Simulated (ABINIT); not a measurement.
Geometry relaxation, with input and output: PbO$_{2}$ (part 1 of 3)

- system: PbO$_{2}$ (P4₂/mnm, 6 atoms in the cell)
- method: Kohn-Sham DFT of a periodic cell, PBEsol, JTH PAW PBE v2.0, no spin polarisation (ABINIT 10.8.3)

The structure derives from a Materials Project entry.

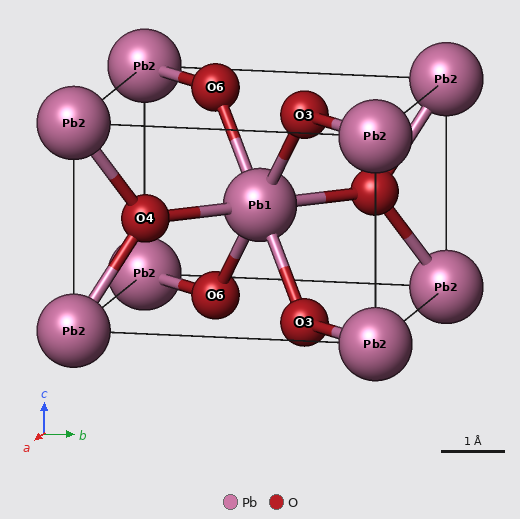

Fig. 1: The structure as given in the input (ball-and-stick view of the cell of the calculation, seen slightly off an axis; atoms are numbered from 1 in the order of the input). An atom can appear more than once, as a periodic image. Near neighbours in the periodic cell (some may lie outside the picture): Pb has 6 O at 2.17 to 2.18 Å; O has 3 Pb at 2.17 to 2.18 Å.

## Input file
```
# Pseudopotentials
pp_dirpath "./"
pseudos "Pb.GGA_PBE-JTH.xml, O.GGA_PBE-JTH.xml"

# Structure
acell 9.4391061578 9.4391061578 6.442078173
rprim
     1.0000000000     0.0000000000     0.0000000000
     0.0000000000     1.0000000000     0.0000000000
     0.0000000000     0.0000000000     1.0000000000
ntypat 2
znucl 82 8
natom 6
typat 1 1 2 2 2 2
xred
     0.5000000000     0.5000000000     0.5000000000
     0.0000000000     0.0000000000     0.0000000000
     0.6925710400     0.6925710400     0.0000000000
     0.8074289600     0.1925710400     0.5000000000
     0.1925710400     0.8074289600     0.5000000000
     0.3074289600     0.3074289600     0.0000000000
chkprim 0
chksymtnons 0
tolsym 1.0e-6

# Plane-wave basis
ecut 23.0
pawecutdg 45.0
pawxcdev 0
pawovlp -1

# k points
kptopt 1
ngkpt 3 3 4
nshiftk 1
shiftk 0.0 0.0 0.0

# Exchange and correlation
ixc -116133

# Bands and occupations
nband 32
occopt 3
tsmear 0.05 eV

# SCF cycle
nstep 100
tolvrs 1.0e-9

# Output
iomode 3
prtwf 0
prtden 0
prteig 0
prtebands 0
enunit 1
prtvol 2

# Relaxation
ionmov 22
ntime 60
tolmxf 0.0005
optcell 2
dilatmx 1.08
ecutsm 0.5
```

Run on 1 thread of Arm Neoverse V2, 24 GiB of memory available, shared host.

Launch command:
```bash
abinit run.abi > log 2>&1
```

## What the program printed
```
.Version 10.8.3 of ABINIT
 Symmetries : space group P4_2/m n m (#136); Bravais tP (primitive tetrag.)
================================================================================
 Values of the parameters that define the memory need of the present run
     intxc =       0    ionmov =      22      iscf =      17    lmnmax =      18
     lnmax =       6     mgfft =      48  mpssoang =       3    mqgrid =    3079
     natom =       6  nloc_mem =       2    nspden =       1   nspinor =       1
    nsppol =       1      nsym =      16    n1xccc =       1    ntypat =       2
    occopt =       3   xclevel =       2
       mpw =        3833          nfft =       73728          nkpt =           9
 PAW method is used; the additional fine FFT grid is defined by:
   mgfftf=        64    nfftf =    184320
================================================================================
================================================================================

--------------------------------------------------------------------------------
------------- Echo of variables that govern the present computation ------------
--------------------------------------------------------------------------------
 -outvars: echo values of preprocessed input variables --------
            acell      9.4391061578E+00  9.4391061578E+00  6.4420781730E+00 Bohr
              amu      2.07200000E+02  1.59994000E+01
          chkprim           0
      chksymtnons           0
          dilatmx      1.08000000E+00
             ecut      2.30000000E+01 Hartree
           ecutsm      5.00000000E-01 Hartree
           enunit           1
           ionmov          22
              ixc     -116133
         kptrlatt        3    0    0      0    3    0      0    0    4
          kptrlen      2.57683127E+01
            natom           6
            nband          32
            ngfft          48      48      32
          ngfftdg          64      64      45
             nkpt           9
            nstep         100
             nsym          16
            ntime          60
           ntypat           2
           occopt           3
          optcell           2
        pawecutdg      4.50000000E+01 Hartree
          pawovlp     -1.0000000000E+00
         pawxcdev           0
           prtden           0
        prtebands           0
           prteig           0
           prtvol           2
            prtwf           0
          spgroup         136
           tolmxf      5.00000000E-04
           tolsym      1.00000000E-06
           tolvrs      1.00000000E-09
           tsmear      1.83746611E-03 Hartree
            typat      1  1  2  2  2  2
           useylm           1
           xangst      2.4974799333E+00  2.4974799333E+00  1.7045004788E+00
                       0.0000000000E+00  0.0000000000E+00  0.0000000000E+00
                       3.4593645496E+00  3.4593645496E+00  0.0000000000E+00
                       4.0330752503E+00  9.6188461627E-01  1.7045004788E+00
                       9.6188461627E-01  4.0330752503E+00  1.7045004788E+00
                       1.5355953170E+00  1.5355953170E+00  0.0000000000E+00
            xcart      4.7195530789E+00  4.7195530789E+00  3.2210390865E+00
                       0.0000000000E+00  0.0000000000E+00  0.0000000000E+00
                       6.5372515684E+00  6.5372515684E+00  0.0000000000E+00
                       7.6214076683E+00  1.8176984895E+00  3.2210390865E+00
                       1.8176984895E+00  7.6214076683E+00  3.2210390865E+00
                       2.9018545894E+00  2.9018545894E+00  0.0000000000E+00
             xred      5.0000000000E-01  5.0000000000E-01  5.0000000000E-01
                       0.0000000000E+00  0.0000000000E+00  0.0000000000E+00
                       6.9257104000E-01  6.9257104000E-01  0.0000000000E+00
                       8.0742896000E-01  1.9257104000E-01  5.0000000000E-01
                       1.9257104000E-01  8.0742896000E-01  5.0000000000E-01
                       3.0742896000E-01  3.0742896000E-01  0.0000000000E+00
            znucl       82.00000    8.00000

================================================================================

 chkinp: Checking input parameters for consistency.

================================================================================
== DATASET  1 ==================================================================

--- !DatasetInfo
iteration_state: {dtset: 1, }
dimensions: {natom: 6, nkpt: 9, mband: 32, nsppol: 1, nspinor: 1, nspden: 1, mpw: 3833, }
cutoff_energies: {ecut:  23.0, pawecutdg:  45.0, }
electrons: {nelect:   5.20000000E+01, charge:   0.00000000E+00, occopt:   3.00000000E+00, tsmear:   1.83746611E-03, }
meta: {optdriver: 0, ionmov: 22, optcell: 2, iscf: 17, paral_kgb: 0, }
...

 Real(R)+Recip(G) space primitive vectors, cartesian coordinates (Bohr,Bohr^-1):
 R(1)=  9.4391062  0.0000000  0.0000000  G(1)=  0.1059422  0.0000000  0.0000000
 R(2)=  0.0000000  9.4391062  0.0000000  G(2)=  0.0000000  0.1059422  0.0000000
 R(3)=  0.0000000  0.0000000  6.4420782  G(3)=  0.0000000  0.0000000  0.1552294
 Unit cell volume ucvol=  5.7396807E+02 bohr^3
 Angles (23,13,12)=  9.00000000E+01  9.00000000E+01  9.00000000E+01 degrees

 Coarse grid specifications (used for wave-functions):

 getcut: wavevector=  0.0000  0.0000  0.0000  ngfft=  48  48  32
         ecut(hartree)=     26.827   => boxcut(ratio)=   2.13045

 Fine grid specifications (used for densities):

 getcut: wavevector=  0.0000  0.0000  0.0000  ngfft=  64  64  45
         ecut(hartree)=     52.488   => boxcut(ratio)=   2.07900

--- Pseudopotential description ------------------------------------------------
- pspini: atom type   1  psp file is ./Pb.GGA_PBE-JTH.xml
 Pseudopotential format is: paw10
 basis_size (lnmax)=  6 (lmn_size= 18), orbitals=   0   0   1   1   2   2
 Spheres core radius: rc_sph= 2.40264019
 Shapefunction is BESSEL type: shapef(r,l)=aa(1,l)*jl(q(1,l)*r)+aa(2,l)*jl(q(2,l)*r)
 Radius for shape functions =  2.00872932
 Compensation charge density is not taken into account in XC energy/potential

- pspini: atom type   2  psp file is ./O.GGA_PBE-JTH.xml
 Pseudopotential format is: paw10
 basis_size (lnmax)=  4 (lmn_size=  8), orbitals=   0   0   1   1
 Spheres core radius: rc_sph= 1.41465230
 Shapefunction is SIN type: shapef(r)=[sin(pi*r/rshp)/(pi*r/rshp)]**2
 Radius for shape functions =  1.20231231
 Compensation charge density is not taken into account in XC energy/potential

   3.40379329E+03                                ecore*ucvol(ha*bohr**3)
--------------------------------------------------------------------------------

================================================================================

=== [ionmov=22] Limited-memory Broyden-Fletcher-Goldfarb-Shanno method
================================================================================

--- Iteration: ( 1/60) Internal Cycle: (1/1)
--------------------------------------------------------------------------------

---SELF-CONSISTENT-FIELD CONVERGENCE--------------------------------------------

--- !BeginCycle
iteration_state: {dtset: 1, itime: 1, icycle: 1, }
solver: {iscf: 17, nstep: 100, nline: 4, wfoptalg: 10, }
tolerances: {tolvrs: 1.00E-09, }
...

     iter   Etot(hartree)      deltaE(h)  residm     nres2
 ETOT  1  -179.39932489150    -1.794E+02 2.341E+00 8.772E+01
 ETOT  2  -187.69700132925    -8.298E+00 4.068E-01 4.978E+02
 ETOT  3  -186.95980662602     7.372E-01 1.497E-01 2.136E+02
 ETOT  4  -187.03803409031    -7.823E-02 6.056E-02 1.441E+02
 ETOT  5  -187.08114235223    -4.311E-02 1.825E-02 1.713E+02
 ETOT  6  -187.02511844491     5.602E-02 2.793E-01 3.052E+02
 ETOT  7  -187.35854354017    -3.334E-01 2.030E-02 4.649E+02
 ETOT  8  -187.23209305579     1.265E-01 7.653E-03 3.879E+02
 ETOT  9  -187.18204745223     5.005E-02 4.615E-03 3.478E+02
 ETOT 10  -187.16544851623     1.660E-02 1.400E-03 3.311E+02
 ETOT 11  -187.14418873118     2.126E-02 2.092E-03 3.124E+02
 ETOT 12  -186.72163009853     4.226E-01 3.988E-02 2.694E+00
 ETOT 13  -186.73660330671    -1.497E-02 8.021E-03 1.689E-01
 ETOT 14  -186.73653592196     6.738E-05 5.149E-04 5.411E-02
 ETOT 15  -186.73653066184     5.260E-06 8.190E-04 1.862E-02
 ETOT 16  -186.73656462498    -3.396E-05 1.335E-03 8.385E-03
 ETOT 17  -186.73655706420     7.561E-06 3.468E-04 7.104E-05
 ETOT 18  -186.73655789843    -8.342E-07 1.470E-03 1.098E-04
 ETOT 19  -186.73655779560     1.028E-07 3.954E-04 3.654E-06
 ETOT 20  -186.73655780421    -8.607E-09 2.175E-03 3.202E-07
 ETOT 21  -186.73655781391    -9.703E-09 4.731E-04 3.113E-07
 ETOT 22  -186.73655781446    -5.485E-10 2.392E-03 6.038E-08
 ETOT 23  -186.73655781521    -7.473E-10 4.400E-04 2.616E-09
 ETOT 24  -186.73655781544    -2.337E-10 2.190E-03 2.568E-10

 At SCF step   24       nres2   =  2.57E-10 < tolvrs=  1.00E-09 =>converged.

 Cartesian components of stress tensor (hartree/bohr^3)
  sigma(1 1)= -4.12349651E-05  sigma(3 2)=  0.00000000E+00
  sigma(2 2)= -4.12349651E-05  sigma(3 1)=  0.00000000E+00
  sigma(3 3)= -7.72059918E-05  sigma(2 1)=  0.00000000E+00

--- !ResultsGS
iteration_state: {dtset: 1, itime: 1, icycle: 1, }
comment   : Summary of ground state results
lattice_vectors:
- [  9.4391062,   0.0000000,   0.0000000, ]
- [  0.0000000,   9.4391062,   0.0000000, ]
- [  0.0000000,   0.0000000,   6.4420782, ]
lattice_lengths: [   9.43911,    9.43911,    6.44208, ]
lattice_angles: [ 90.000,  90.000,  90.000, ] # degrees, (23, 13, 12)
lattice_volume:   5.7396807E+02
convergence: {deltae: -2.337E-10, res2:  2.568E-10, residm:  2.190E-03, diffor: null, }
etotal    :  -1.86736558E+02
entropy   :   0.00000000E+00
fermie    :   1.57989078E-01
cartesian_stress_tensor: # hartree/bohr^3
- [ -4.12349651E-05,   0.00000000E+00,   0.00000000E+00, ]
- [  0.00000000E+00,  -4.12349651E-05,   0.00000000E+00, ]
- [  0.00000000E+00,   0.00000000E+00,  -7.72059918E-05, ]
pressure_GPa:   1.5659E+00
xred      :
- [  5.0000E-01,   5.0000E-01,   5.0000E-01, Pb]
- [  0.0000E+00,   0.0000E+00,   0.0000E+00, Pb]
- [  6.9257E-01,   6.9257E-01,   0.0000E+00,  O]
- [  8.0743E-01,   1.9257E-01,   5.0000E-01,  O]
- [  1.9257E-01,   8.0743E-01,   5.0000E-01,  O]
- [  3.0743E-01,   3.0743E-01,   0.0000E+00,  O]
cartesian_forces: # hartree/bohr
- [  9.03501810E-21,   1.80700362E-20,  -0.00000000E+00, ]
- [  9.03501810E-21,   1.80700362E-20,  -0.00000000E+00, ]
- [  2.48595830E-04,   2.48595830E-04,  -0.00000000E+00, ]
- [ -2.48595830E-04,   2.48595830E-04,  -0.00000000E+00, ]
- [  2.48595830E-04,  -2.48595830E-04,  -0.00000000E+00, ]
- [ -2.48595830E-04,  -2.48595830E-04,  -0.00000000E+00, ]
force_length_stats: {min:   2.02029147E-20, max:   3.51567594E-04, mean:   2.34378396E-04, }
...

 Integrated electronic density in atomic spheres:
 ------------------------------------------------
 Atom  Sphere_radius  Integrated_density
    1        2.40264         11.35071587
    2        2.40264         11.35468660
    3        1.41465          4.48995680
    4        1.41465          4.49117249
    5        1.41465          4.49117249
    6        1.41465          4.48995680

---OUTPUT-----------------------------------------------------------------------
```
